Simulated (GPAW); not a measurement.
CsGeCl3 (R3m), treated twice.

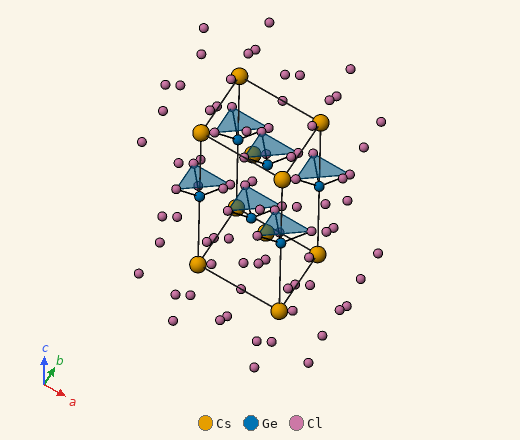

The structure (caesium orange, germanium blue, chlorine pink). Some periodic images of atoms are drawn too.

```cif
data_structure
_symmetry_space_group_name_H-M 'P 1'
_symmetry_Int_Tables_number 1
_cell_length_a 5.4619
_cell_length_b 5.4619
_cell_length_c 5.4619
_cell_angle_alpha 89.546
_cell_angle_beta 89.546
_cell_angle_gamma 89.546
_cell_volume 162.93
loop_
_atom_site_label
_atom_site_type_symbol
_atom_site_fract_x
_atom_site_fract_y
_atom_site_fract_z
_atom_site_occupancy
Cs1 Cs 0.99840 0.99840 0.99840 1
Ge2 Ge 0.51553 0.51553 0.51553 1
Cl3 Cl 0.49671 0.49671 0.94864 1
Cl4 Cl 0.49671 0.94864 0.49671 1
Cl5 Cl 0.94864 0.49671 0.49671 1
```

The cell and positions are those that the Materials Project relaxed with its own functionals (PBE, PBE+U or r2SCAN), kept fixed. Spin-orbit coupling is left out unless a run names it.

The first (GPAW, G0W0 on LDA, PAW, 4×4×4 mesh, 193 bands, screening to 65 eV, Godby-Needs plasmon pole) moved the gap on the mesh from 1.95 eV to 3.27 eV.

**Question.** What gap does the second give (GPAW, G0W0 with rALDA vertex on LDA, PAW, 4×4×4 mesh, 90 bands, screening to 39 eV, Godby-Needs plasmon pole)?

3.24 eV, that is −0.04 eV from the first. 

These stock PAW sets were not made for GW; the filled d or f shell of Ge lies in the frozen core, which bears on start and correction.

In the G0W0 with rALDA vertex run levels were corrected at 2 k points alone, so a gap called «on the mesh» is the least over those, and an edge elsewhere would be missed.

Wall times in the study that this comes from, which may hold more runs than are used here (GPAW, LDA, CsGeCl3, 5 atoms, k-mesh 4×4×4, cutoff 450 eV), all on 4 MPI ranks of Arm Neoverse V1, shared host:

| run | bands | screening cutoff | frequencies | wall time |
| --- | --- | --- | --- | --- |
| states at fixed density | 203 | – | – | 2.1 min |
| GW | 193 | 65 eV | plasmon pole | 11 min |
| GW | 90 | 39 eV | plasmon pole | 2.8 min |

Each time is that of one step. Some steps read the files of earlier runs, which need not all be listed here.

[Paths, hosts, dates, memory and timing lines, banners, echoed tables and standing remarks are left out of the program output.]

[Logs are printed without paths, hosts, clocks, repeated set-up lines and the standing remarks that a program may print on its own settings, such as how far it seeks lower states.]

[Runs of the session that timed out or met a known fault of the program may be left out.]

[Hosts, paths, dates, database ids (printed as entryN), source tags and the programs' standing remarks are cut or masked in the printed files.]
